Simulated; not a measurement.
# Run report: TaSi₂, geometry relaxation (part 1 of 2)

- system: TaSi₂ (slab, 15 atoms in the cell)
- method: DFT LDA, scalar-relativistic, plane waves, PAW, no spin polarisation

The structure derives from an entry of the Crystallography Open Database. The input holds or restrains some coordinates. Forces given for the steps count only the free coordinates. It belongs to a series of runs on one base structure; here: clean surface, atoms relaxed. Figures and captions count atoms from 1; the log counts them from 0 in places.

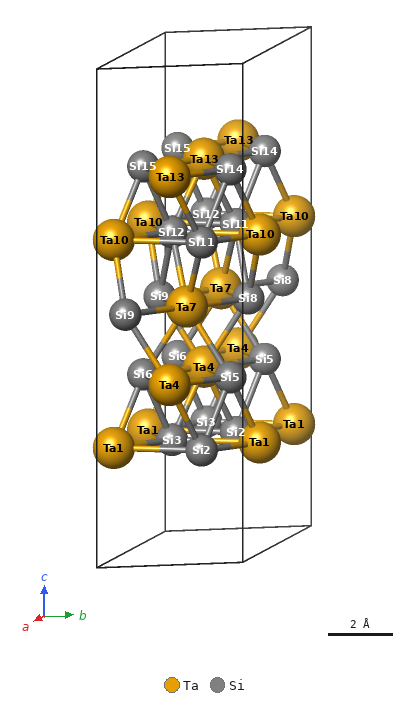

*The starting structure (ball-and-stick view of the 2 × 1 repeat of the cell, with the vacuum cut short, seen slightly off an axis; atoms are numbered from 1 in the order of the input). An atom can appear more than once, as a periodic image.*

**Input file**
```yaml
crystal:
  lattice:
    - [4.78390046, 0.0, 0.0]
    - [-2.39195023, 4.14297933, 0.0]
    - [0.0, 0.0, 28.7599999976]
  atoms:
    - { symbol: Ta, position: [0.5, 0.0, 0.3477051461] }
    - { symbol: Si, position: [0.84103, 0.68206, 0.3477051461] }
    - { symbol: Si, position: [0.15897, 0.31794, 0.3477051461] }
    - { symbol: Ta, position: [0.0, 0.5, 0.4238525684] }
    - { symbol: Si, position: [0.68206, 0.84103, 0.4238525684] }
    - { symbol: Si, position: [0.31794, 0.15897, 0.4238525684] }
    - { symbol: Ta, position: [0.5, 0.5, 0.5] }
    - { symbol: Si, position: [0.15897, 0.84103, 0.5] }
    - { symbol: Si, position: [0.84103, 0.15897, 0.5] }
    - { symbol: Ta, position: [0.5, 0.0, 0.5761474316] }
    - { symbol: Si, position: [0.84103, 0.68206, 0.5761474316] }
    - { symbol: Si, position: [0.15897, 0.31794, 0.5761474316] }
    - { symbol: Ta, position: [0.0, 0.5, 0.6522948539] }
    - { symbol: Si, position: [0.68206, 0.84103, 0.6522948539] }
    - { symbol: Si, position: [0.31794, 0.15897, 0.6522948539] }
basis:
  ecutwfc: 420.0
  fft_grid_basis: typed
kpoints:
  mp_grid: { grid: [6, 6, 1] }
hamiltonian:
  xc: lda
  pseudopotentials: { kind: paw }
scf:
  occupations: { method: gaussian, width: 0.1 }
output:
  forces: true
  eigenvalues: true
efield:
  axis: 3
  dipole_correction: true
  ramp_width: 0.04
relax:
  adjacent_minimum: "off"
  f_tol: 0.04
  max_steps: 40
  constraints: [{ sites: [0, 1, 2, 3, 4, 5] }]
```

Launch command:
```bash
dft run input.yaml --threads 2 --pin off --max-ram 4423MiB --backend cpu --events-out ev --progress --plain --runs-dir out
```

**The program's output**
```
Engine: dft, aarch64-unknown-linux-gnu
Pseudopotentials: kind: paw
Pseudopotential: Ta, paw, valence charge 13, recommended cutoff 420 eV (normal), Ta.paw
Pseudopotential: Si, paw, valence charge 4, recommended cutoff 420 eV (normal), Si.paw
Functional definition: SPW92
  exchange = slater_x
  correlation = pw_c
Crystal: 15 atoms, lattice volume = 570.012 Å³
Basis set: ecut = 420 eV, 10999 PW (Γ)
Bands: 68, of which v1, the nominal top of the filled ones, is band 53 counted from 1 (52 counted from 0)
Symmetry: 2 space group operations
k-points: 20 of 36
Non-local potential: Ta, projectors of the file, l = 0: 3, l = 1: 2, l = 2: 2, l = 3: 1
Non-local potential: Si, projectors of the file, l = 0: 2, l = 1: 2, l = 2: 2
PAW form: soft (Blöchl's): semilocal exchange-correlation on the pseudo side does not see the compensation charge
PAW frozen core: Ta, regenerated for the run's functional, and the local potential with it (the file was generated under x = pbe(κ = 0.804, μ = 0.2195149727645171), c = pbe(β = 0.06672455060314922))
PAW frozen core: Si, regenerated for the run's functional, and the local potential with it (the file was generated under x = pbe(κ = 0.804, μ = 0.2195149727645171), c = pbe(β = 0.06672455060314922))
PAW one-centre angular grid: Ta, 590 points (default); XC on 64 Gauss nodes
PAW one-centre angular grid: Si, 110 points (default); XC on 64 Gauss nodes
Initial density: superposition of atomic densities (neutral atoms: chi_scale 0, normalization atom), corrected by the library's trained network
Initial wavefunctions: pseudopotential atomic-orbital guess
Functional: x = slater, c = lda
SCF iter   1: F=—  HF=-54501.052848 eV  |F-HF|=—  |Δ(HF+E_count)|=         —  Δρ=6.23e-3  dr2=1.25e0  ethr=1.77e-3  p=0.000 e·Å  D=9.17e-13 V/Å  ΔV_dip=-0.00 eV  dr2_dipole=5.62e-10  V_vac-E_F(+/−)=4.46/4.46 eV  ⟨swp⟩=10.7  Hψ=8181  notcnv=0  defer=3
efield: sawtooth ramp at fractional position 0.9800 (placed from the atoms, in the widest stretch of the axis that holds none; the zero of the levels goes with the place), width 0.0400; the density the first Hamiltonian is built on has a dipole p = 0.000 e·Å; the dipole correction subtracts the counter field D = 9.17e-13 V/Å, which shifts the + side's vacuum level by -0.00 eV against the − side's; the planar-averaged density in the ramp window peaks in size at 6.8e-7 e/Å³
preconditioner: auto → LDOS  [metal: Δε(μ)=0.025 eV  Ē_g=6.519 eV  σ=0.100 eV  W_gap=0.14  n_scr=96 (ndim 8)  ℏωp=12.5 eV  f_vac=0.545  D(μ)=10.73/eV (n_scr^D=70)  β→1.0]
SCF iter   2: F=—  HF=-54500.943249 eV  |F-HF|=—  |Δ(HF+E_count)|=   1.10e-1  Δρ=2.40e-3  dr2=4.04e-2  ethr=1.19e-3  p=-0.000 e·Å  D=-1.99e-6 V/Å  ΔV_dip=0.00 eV  dr2_dipole=9.53e-9  V_vac-E_F(+/−)=4.35/4.35 eV  ⟨swp⟩=2.2  Hψ=1722  notcnv=0  defer=139
SCF iter   3: F=—  HF=-54500.945770 eV  |F-HF|=—  |Δ(HF+E_count)|=   2.52e-3  Δρ=1.13e-3  dr2=1.55e-2  ethr=3.85e-5  p=-0.000 e·Å  D=-1.95e-6 V/Å  ΔV_dip=0.00 eV  dr2_dipole=7.23e-10  V_vac-E_F(+/−)=4.35/4.35 eV  ⟨swp⟩=3.4  Hψ=2846  notcnv=0  defer=156
SCF iter   4: F=—  HF=-54500.942184 eV  |F-HF|=—  |Δ(HF+E_count)|=   3.59e-3  Δρ=3.32e-4  dr2=1.21e-3  ethr=1.47e-5  p=-0.000 e·Å  D=-9.83e-7 V/Å  ΔV_dip=0.00 eV  dr2_dipole=2.66e-10  V_vac-E_F(+/−)=4.33/4.33 eV  ⟨swp⟩=2.0  Hψ=1830  notcnv=0  defer=137
SCF iter   5: F=—  HF=-54500.942113 eV  |F-HF|=—  |Δ(HF+E_count)|=   7.09e-5  Δρ=8.17e-5  dr2=8.19e-5  ethr=1.15e-6  p=-0.000 e·Å  D=-2.78e-7 V/Å  ΔV_dip=0.00 eV  dr2_dipole=1.35e-10  V_vac-E_F(+/−)=4.32/4.32 eV  ⟨swp⟩=2.3  Hψ=1911  notcnv=0  defer=137
SCF iter   6: F=-54500.942108 eV  HF=-54500.942113 eV  |F-HF|=4.52e-6  |Δ(HF+E_count)|=   3.15e-7  Δρ=2.78e-5  dr2=8.55e-6  ethr=3.81e-8  p=-0.000 e·Å  D=-2.17e-7 V/Å  ΔV_dip=0.00 eV  dr2_dipole=3.18e-11  V_vac-E_F(+/−)=4.32/4.32 eV  ⟨swp⟩=20.5  Hψ=8676  notcnv=0
SCF 1 converged in 6 iterations: F = -54500.942108 eV  dr2 = 8.55e-6
  greatest PAW one-centre occupation: 1.000 electrons in one spin orbital (limit 2), on the Ta atom at site 6 (counted from 0), in its partial waves of l = 0
relax step   1: F+E_penalty+E_count = -54500.94210807 eV  Δ(F+E_penalty+E_count) = +0.000e0 eV  max|allowed force component| = 1.631e0 eV/Å  Δτ_max = 0.0000 Å  (6 SCF iters, dr2 threshold 4.00e-5 eV, accepted)
Initial density: handed on by an earlier stage of this run
Initial wavefunctions: those handed on with the density
iter 1 solved again at ethr=1.45e-3 eV; its pass at ethr=3.10e-3 eV (dr2=1.52e0 eV) is discarded
SCF iter   1: F=—  HF=-54501.145975 eV  |F-HF|=—  |Δ(HF+E_count)|=         —  Δρ=5.64e-3  dr2=1.98e0  ethr=1.45e-3  p=0.000 e·Å  D=8.47e-7 V/Å  ΔV_dip=-0.00 eV  dr2_dipole=7.56e-1  V_vac-E_F(+/−)=4.39/4.39 eV  ⟨swp⟩=1.4  Hψ=4515  notcnv=0  defer=157
efield: sawtooth ramp at fractional position 0.9800 (handed on by an earlier solve), width 0.0400; the density the first Hamiltonian is built on has a dipole p = 0.000 e·Å; the dipole correction subtracts the counter field D = 8.47e-7 V/Å, which shifts the + side's vacuum level by -0.00 eV against the − side's; the planar-averaged density in the ramp window peaks in size at 1.9e-6 e/Å³
preconditioner: auto → LDOS  [metal: Δε(μ)=0.028 eV  Ē_g=6.601 eV  σ=0.100 eV  W_gap=0.15  n_scr=96 (ndim 8)  ℏωp=12.5 eV  f_vac=0.548  D(μ)=11.09/eV (n_scr^D=82)  β→1.0]
SCF iter   2: F=—  HF=-54501.098180 eV  |F-HF|=—  |Δ(HF+E_count)|=   4.78e-2  Δρ=2.85e-3  dr2=1.71e-1  ethr=1.45e-3  p=-0.013 e·Å  D=-4.04e-3 V/Å  ΔV_dip=0.12 eV  dr2_dipole=1.51e-2  V_vac-E_F(+/−)=4.45/4.33 eV  ⟨swp⟩=2.8  Hψ=1819  notcnv=0  defer=157
SCF iter   3: F=—  HF=-54501.072772 eV  |F-HF|=—  |Δ(HF+E_count)|=   2.54e-2  Δρ=1.09e-3  dr2=3.70e-2  ethr=1.62e-4  p=-0.019 e·Å  D=-6.04e-3 V/Å  ΔV_dip=0.17 eV  dr2_dipole=7.19e-3  V_vac-E_F(+/−)=4.49/4.32 eV  ⟨swp⟩=2.9  Hψ=2513  notcnv=0  defer=157
SCF iter   4: F=—  HF=-54501.068541 eV  |F-HF|=—  |Δ(HF+E_count)|=   4.23e-3  Δρ=3.60e-4  dr2=3.13e-3  ethr=3.52e-5  p=-0.021 e·Å  D=-6.75e-3 V/Å  ΔV_dip=0.19 eV  dr2_dipole=5.44e-4  V_vac-E_F(+/−)=4.50/4.31 eV  ⟨swp⟩=2.1  Hψ=1859  notcnv=0  defer=161
SCF iter   5: F=—  HF=-54501.068425 eV  |F-HF|=—  |Δ(HF+E_count)|=   1.17e-4  Δρ=1.44e-4  dr2=2.52e-4  ethr=2.98e-6  p=-0.024 e·Å  D=-7.52e-3 V/Å  ΔV_dip=0.22 eV  dr2_dipole=8.73e-8  V_vac-E_F(+/−)=4.52/4.30 eV  ⟨swp⟩=2.0  Hψ=2052  notcnv=0  defer=161
SCF iter   6: F=-54501.068294 eV  HF=-54501.068396 eV  |F-HF|=1.02e-4  |Δ(HF+E_count)|=   2.90e-5  Δρ=4.65e-5  dr2=8.48e-5  ethr=9.52e-8  p=-0.025 e·Å  D=-7.81e-3 V/Å  ΔV_dip=0.22 eV  dr2_dipole=2.81e-5  V_vac-E_F(+/−)=4.53/4.30 eV  ⟨swp⟩=18.0  Hψ=9921  notcnv=0
SCF iter   7: F=-54501.068394 eV  HF=-54501.068396 eV  |F-HF|=1.71e-6  |Δ(HF+E_count)|=   2.37e-7  Δρ=1.66e-5  dr2=3.16e-6  ethr=8.08e-8  p=-0.025 e·Å  D=-7.90e-3 V/Å  ΔV_dip=0.23 eV  dr2_dipole=2.44e-7  V_vac-E_F(+/−)=4.53/4.30 eV  ⟨swp⟩=6.3  Hψ=5216  notcnv=0
SCF 2 converged in 7 iterations: F = -54501.068394 eV  dr2 = 3.16e-6
relax step   2: F+E_penalty+E_count = -54501.06839406 eV  Δ(F+E_penalty+E_count) = -1.263e-1 eV  max|allowed force component| = 8.359e-1 eV/Å  Δτ_max = 0.1948 Å  (7 SCF iters, dr2 threshold 1.00e-4 eV, accepted)
SCF iter   1: F=—  HF=-54501.108468 eV  |F-HF|=—  |Δ(HF+E_count)|=         —  Δρ=2.06e-3  dr2=5.84e-1  ethr=1.73e-3  p=-0.025 e·Å  D=-7.90e-3 V/Å  ΔV_dip=0.23 eV  dr2_dipole=2.41e-1  V_vac-E_F(+/−)=4.52/4.29 eV  ⟨swp⟩=2.0  Hψ=1862  notcnv=0  defer=162
efield: sawtooth ramp at fractional position 0.9800 (handed on by an earlier solve), width 0.0400; the density the first Hamiltonian is built on has a dipole p = -0.025 e·Å; the dipole correction subtracts the counter field D = -7.90e-3 V/Å, which shifts the + side's vacuum level by +0.23 eV against the − side's; the planar-averaged density in the ramp window peaks in size at 1.8e-6 e/Å³
preconditioner: auto → LDOS  [metal: Δε(μ)=0.013 eV  Ē_g=6.580 eV  σ=0.100 eV  W_gap=0.07  n_scr=96 (ndim 8)  ℏωp=12.5 eV  f_vac=0.546  D(μ)=12.35/eV (n_scr^D=84)  β→1.0]
SCF iter   2: F=—  HF=-54501.102419 eV  |F-HF|=—  |Δ(HF+E_count)|=   6.05e-3  Δρ=9.22e-4  dr2=1.44e-2  ethr=5.56e-4  p=-0.020 e·Å  D=-6.34e-3 V/Å  ΔV_dip=0.18 eV  dr2_dipole=2.04e-3  V_vac-E_F(+/−)=4.49/4.31 eV  ⟨swp⟩=1.1  Hψ=1588  notcnv=0  defer=157
SCF iter   3: F=—  HF=-54501.100250 eV  |F-HF|=—  |Δ(HF+E_count)|=   2.17e-3  Δρ=3.57e-4  dr2=3.87e-3  ethr=1.37e-5  p=-0.020 e·Å  D=-6.29e-3 V/Å  ΔV_dip=0.18 eV  dr2_dipole=5.21e-4  V_vac-E_F(+/−)=4.48/4.30 eV  ⟨swp⟩=2.9  Hψ=2361  notcnv=0  defer=157
SCF iter   4: F=—  HF=-54501.099848 eV  |F-HF|=—  |Δ(HF+E_count)|=   4.02e-4  Δρ=9.13e-5  dr2=1.84e-4  ethr=3.68e-6  p=-0.020 e·Å  D=-6.27e-3 V/Å  ΔV_dip=0.18 eV  dr2_dipole=1.24e-5  V_vac-E_F(+/−)=4.48/4.30 eV  ⟨swp⟩=2.0  Hψ=1704  notcnv=0  defer=157
SCF iter   5: F=-54501.099845 eV  HF=-54501.099854 eV  |F-HF|=9.41e-6  |Δ(HF+E_count)|=   6.67e-6  Δρ=3.48e-5  dr2=1.46e-5  ethr=4.16e-8  p=-0.020 e·Å  D=-6.24e-3 V/Å  ΔV_dip=0.18 eV  dr2_dipole=5.20e-7  V_vac-E_F(+/−)=4.48/4.30 eV  ⟨swp⟩=16.2  Hψ=8891  notcnv=0
SCF 3 converged in 5 iterations: F = -54501.099845 eV  dr2 = 1.46e-5
relax step   3: F+E_penalty+E_count = -54501.09984508 eV  Δ(F+E_penalty+E_count) = -3.145e-2 eV  max|allowed force component| = 1.407e-1 eV/Å  Δτ_max = 0.0256 Å  (5 SCF iters, dr2 threshold 4.37e-5 eV, accepted)
iter 1 solved again at ethr=1.64e-5 eV; its pass at ethr=3.10e-3 eV (dr2=1.72e-2 eV) is discarded
SCF iter   1: F=—  HF=-54501.112394 eV  |F-HF|=—  |Δ(HF+E_count)|=         —  Δρ=1.24e-3  dr2=1.89e-2  ethr=1.64e-5  p=-0.020 e·Å  D=-6.24e-3 V/Å  ΔV_dip=0.18 eV  dr2_dipole=1.00e-3  V_vac-E_F(+/−)=4.48/4.30 eV  ⟨swp⟩=2.6  Hψ=3960  notcnv=0  defer=157
efield: sawtooth ramp at fractional position 0.9800 (handed on by an earlier solve), width 0.0400; the density the first Hamiltonian is built on has a dipole p = -0.020 e·Å; the dipole correction subtracts the counter field D = -6.24e-3 V/Å, which shifts the + side's vacuum level by +0.18 eV against the − side's; the planar-averaged density in the ramp window peaks in size at 1.9e-6 e/Å³
preconditioner: auto → LDOS  [metal: Δε(μ)=0.012 eV  Ē_g=6.581 eV  σ=0.100 eV  W_gap=0.07  n_scr=96 (ndim 8)  ℏωp=12.5 eV  f_vac=0.546  D(μ)=11.98/eV (n_scr^D=82)  β→1.0]
SCF iter   2: F=—  HF=-54501.110919 eV  |F-HF|=—  |Δ(HF+E_count)|=   1.47e-3  Δρ=1.10e-3  dr2=1.22e-2  ethr=1.64e-5  p=-0.019 e·Å  D=-6.17e-3 V/Å  ΔV_dip=0.18 eV  dr2_dipole=5.70e-5  V_vac-E_F(+/−)=4.48/4.30 eV  ⟨swp⟩=2.5  Hψ=2312  notcnv=0  defer=157
SCF iter   3: F=—  HF=-54501.107707 eV  |F-HF|=—  |Δ(HF+E_count)|=   3.21e-3  Δρ=1.36e-4  dr2=2.27e-4  ethr=1.16e-5  p=-0.020 e·Å  D=-6.20e-3 V/Å  ΔV_dip=0.18 eV  dr2_dipole=7.51e-6  V_vac-E_F(+/−)=4.48/4.30 eV  ⟨swp⟩=2.9  Hψ=2229  notcnv=0  defer=157
SCF iter   4: F=—  HF=-54501.107679 eV  |F-HF|=—  |Δ(HF+E_count)|=   2.74e-5  Δρ=3.33e-5  dr2=9.92e-6  ethr=2.16e-7  p=-0.020 e·Å  D=-6.20e-3 V/Å  ΔV_dip=0.18 eV  dr2_dipole=6.67e-8  V_vac-E_F(+/−)=4.48/4.30 eV  ⟨swp⟩=2.7  Hψ=2307  notcnv=0  defer=157
SCF iter   5: F=—  HF=-54501.107663 eV  |F-HF|=—  |Δ(HF+E_count)|=   1.57e-5  Δρ=1.17e-5  dr2=1.52e-6  ethr=9.45e-9  p=-0.020 e·Å  D=-6.20e-3 V/Å  ΔV_dip=0.18 eV  dr2_dipole=2.27e-7  V_vac-E_F(+/−)=4.48/4.30 eV  ⟨swp⟩=2.4  Hψ=2213  notcnv=0  defer=157
SCF iter   6: F=—  HF=-54501.107664 eV  |F-HF|=—  |Δ(HF+E_count)|=   6.40e-7  Δρ=4.54e-6  dr2=2.01e-7  ethr=1.45e-9  p=-0.020 e·Å  D=-6.20e-3 V/Å  ΔV_dip=0.18 eV  dr2_dipole=2.56e-9  V_vac-E_F(+/−)=4.48/4.30 eV  ⟨swp⟩=2.1  Hψ=1906  notcnv=0  defer=157
SCF iter   7: F=-54501.107664 eV  HF=-54501.107664 eV  |F-HF|=3.62e-9  |Δ(HF+E_count)|=   6.35e-8  Δρ=1.39e-6  dr2=1.91e-8  ethr=9.52e-11  p=-0.020 e·Å  D=-6.20e-3 V/Å  ΔV_dip=0.18 eV  dr2_dipole=3.40e-10  V_vac-E_F(+/−)=4.48/4.30 eV  ⟨swp⟩=17.1  Hψ=7616  notcnv=0
SCF 4 converged in 7 iterations: F = -54501.107664 eV  dr2 = 1.91e-8
relax step   4: F+E_penalty+E_count = -54501.10766417 eV  Δ(F+E_penalty+E_count) = -7.819e-3 eV  max|allowed force component| = 1.430e-1 eV/Å  Δτ_max = 0.0310 Å  (7 SCF iters, accepted)
SCF iter   1: F=—  HF=-54501.125075 eV  |F-HF|=—  |Δ(HF+E_count)|=         —  Δρ=1.69e-3  dr2=6.96e-2  ethr=2.61e-4  p=-0.020 e·Å  D=-6.20e-3 V/Å  ΔV_dip=0.18 eV  dr2_dipole=1.64e-2  V_vac-E_F(+/−)=4.48/4.30 eV  ⟨swp⟩=2.6  Hψ=2467  notcnv=0  defer=158
efield: sawtooth ramp at fractional position 0.9800 (handed on by an earlier solve), width 0.0400; the density the first Hamiltonian is built on has a dipole p = -0.020 e·Å; the dipole correction subtracts the counter field D = -6.20e-3 V/Å, which shifts the + side's vacuum level by +0.18 eV against the − side's; the planar-averaged density in the ramp window peaks in size at 1.9e-6 e/Å³
preconditioner: auto → LDOS  [metal: Δε(μ)=0.013 eV  Ē_g=6.579 eV  σ=0.100 eV  W_gap=0.07  n_scr=96 (ndim 8)  ℏωp=12.5 eV  f_vac=0.546  D(μ)=11.72/eV (n_scr^D=82)  β→1.0]
SCF iter   2: F=—  HF=-54501.121994 eV  |F-HF|=—  |Δ(HF+E_count)|=   3.08e-3  Δρ=1.47e-3  dr2=2.38e-2  ethr=6.63e-5  p=-0.018 e·Å  D=-5.86e-3 V/Å  ΔV_dip=0.17 eV  dr2_dipole=2.73e-4  V_vac-E_F(+/−)=4.47/4.30 eV  ⟨swp⟩=3.1  Hψ=2667  notcnv=0  defer=158
SCF iter   3: F=—  HF=-54501.116066 eV  |F-HF|=—  |Δ(HF+E_count)|=   5.93e-3  Δρ=2.31e-4  dr2=7.44e-4  ethr=2.26e-5  p=-0.018 e·Å  D=-5.71e-3 V/Å  ΔV_dip=0.16 eV  dr2_dipole=4.16e-6  V_vac-E_F(+/−)=4.47/4.30 eV  ⟨swp⟩=2.0  Hψ=1844  notcnv=0  defer=158
SCF iter   4: F=—  HF=-54501.115873 eV  |F-HF|=—  |Δ(HF+E_count)|=   1.93e-4  Δρ=5.80e-5  dr2=2.75e-5  ethr=7.08e-7  p=-0.018 e·Å  D=-5.67e-3 V/Å  ΔV_dip=0.16 eV  dr2_dipole=2.20e-7  V_vac-E_F(+/−)=4.46/4.30 eV  ⟨swp⟩=2.5  Hψ=2108  notcnv=0  defer=158
SCF iter   5: F=—  HF=-54501.115859 eV  |F-HF|=—  |Δ(HF+E_count)|=   1.40e-5  Δρ=2.13e-5  dr2=5.30e-6  ethr=2.62e-8  p=-0.018 e·Å  D=-5.62e-3 V/Å  ΔV_dip=0.16 eV  dr2_dipole=4.65e-8  V_vac-E_F(+/−)=4.46/4.30 eV  ⟨swp⟩=2.5  Hψ=2333  notcnv=0  defer=158
SCF iter   6: F=—  HF=-54501.115859 eV  |F-HF|=—  |Δ(HF+E_count)|=   4.27e-7  Δρ=5.85e-6  dr2=5.61e-7  ethr=5.04e-9  p=-0.018 e·Å  D=-5.61e-3 V/Å  ΔV_dip=0.16 eV  dr2_dipole=7.52e-8  V_vac-E_F(+/−)=4.46/4.30 eV  ⟨swp⟩=2.5  Hψ=2257  notcnv=0  defer=158
SCF iter   7: F=-54501.115859 eV  HF=-54501.115859 eV  |F-HF|=7.65e-9  |Δ(HF+E_count)|=   4.14e-8  Δρ=2.33e-6  dr2=5.20e-8  ethr=9.52e-11  p=-0.018 e·Å  D=-5.60e-3 V/Å  ΔV_dip=0.16 eV  dr2_dipole=1.50e-9  V_vac-E_F(+/−)=4.46/4.30 eV  ⟨swp⟩=18.3  Hψ=8227  notcnv=0
SCF 5 converged in 7 iterations: F = -54501.115859 eV  dr2 = 5.20e-8
relax step   5: F+E_penalty+E_count = -54501.11585900 eV  Δ(F+E_penalty+E_count) = -8.195e-3 eV  max|allowed force component| = 5.807e-2 eV/Å  Δτ_max = 0.0439 Å  (7 SCF iters, accepted)
SCF iter   1: F=—  HF=-54501.117840 eV  |F-HF|=—  |Δ(HF+E_count)|=         —  Δρ=5.14e-4  dr2=5.81e-3  ethr=8.05e-5  p=-0.018 e·Å  D=-5.60e-3 V/Å  ΔV_dip=0.16 eV  dr2_dipole=1.28e-3  V_vac-E_F(+/−)=4.46/4.30 eV  ⟨swp⟩=2.0  Hψ=2199  notcnv=0  defer=95
efield: sawtooth ramp at fractional position 0.9800 (handed on by an earlier solve), width 0.0400; the density the first Hamiltonian is built on has a dipole p = -0.018 e·Å; the dipole correction subtracts the counter field D = -5.60e-3 V/Å, which shifts the + side's vacuum level by +0.16 eV against the − side's; the planar-averaged density in the ramp window peaks in size at 1.9e-6 e/Å³
preconditioner: auto → LDOS  [metal: Δε(μ)=0.022 eV  Ē_g=6.579 eV  σ=0.100 eV  W_gap=0.12  n_scr=96 (ndim 8)  ℏωp=12.5 eV  f_vac=0.546  D(μ)=11.71/eV (n_scr^D=82)  β→1.0]
SCF iter   2: F=—  HF=-54501.117563 eV  |F-HF|=—  |Δ(HF+E_count)|=   2.77e-4  Δρ=4.30e-4  dr2=2.06e-3  ethr=5.53e-6  p=-0.018 e·Å  D=-5.68e-3 V/Å  ΔV_dip=0.16 eV  dr2_dipole=6.74e-6  V_vac-E_F(+/−)=4.46/4.30 eV  ⟨swp⟩=3.5  Hψ=2918  notcnv=0  defer=94
SCF iter   3: F=—  HF=-54501.117081 eV  |F-HF|=—  |Δ(HF+E_count)|=   4.82e-4  Δρ=6.94e-5  dr2=9.70e-5  ethr=1.96e-6  p=-0.018 e·Å  D=-5.65e-3 V/Å  ΔV_dip=0.16 eV  dr2_dipole=1.16e-5  V_vac-E_F(+/−)=4.46/4.30 eV  ⟨swp⟩=2.0  Hψ=1805  notcnv=0  defer=94
SCF iter   4: F=—  HF=-54501.117046 eV  |F-HF|=—  |Δ(HF+E_count)|=   3.48e-5  Δρ=1.53e-5  dr2=3.43e-6  ethr=9.24e-8  p=-0.018 e·Å  D=-5.65e-3 V/Å  ΔV_dip=0.16 eV  dr2_dipole=3.83e-7  V_vac-E_F(+/−)=4.46/4.30 eV  ⟨swp⟩=2.4  Hψ=1947  notcnv=0  defer=94
SCF iter   5: F=—  HF=-54501.117047 eV  |F-HF|=—  |Δ(HF+E_count)|=   6.22e-7  Δρ=5.75e-6  dr2=3.71e-7  ethr=3.27e-9  p=-0.018 e·Å  D=-5.65e-3 V/Å  ΔV_dip=0.16 eV  dr2_dipole=4.19e-8  V_vac-E_F(+/−)=4.46/4.30 eV  ⟨swp⟩=2.5  Hψ=2235  notcnv=0  defer=94
SCF iter   6: F=-54501.117047 eV  HF=-54501.117047 eV  |F-HF|=4.07e-10  |Δ(HF+E_count)|=   2.86e-7  Δρ=2.02e-6  dr2=4.54e-8  ethr=9.52e-11  p=-0.018 e·Å  D=-5.65e-3 V/Å  ΔV_dip=0.16 eV  dr2_dipole=3.44e-9  V_vac-E_F(+/−)=4.46/4.30 eV  ⟨swp⟩=15.5  Hψ=7469  notcnv=0
SCF 6 converged in 6 iterations: F = -54501.117047 eV  dr2 = 4.54e-8
relax step   6: F+E_penalty+E_count = -54501.11704704 eV  Δ(F+E_penalty+E_count) = -1.188e-3 eV  max|allowed force component| = 2.431e-2 eV/Å  Δτ_max = 0.0136 Å  (6 SCF iters, accepted)
```

Time and hardware: the LDA relaxation behind this (15 atoms in its input) took 4.5 min of wall time on 2 threads of Arm Neoverse V1, with a peak memory of 1 GiB. The host was shared, and the program was a development build.
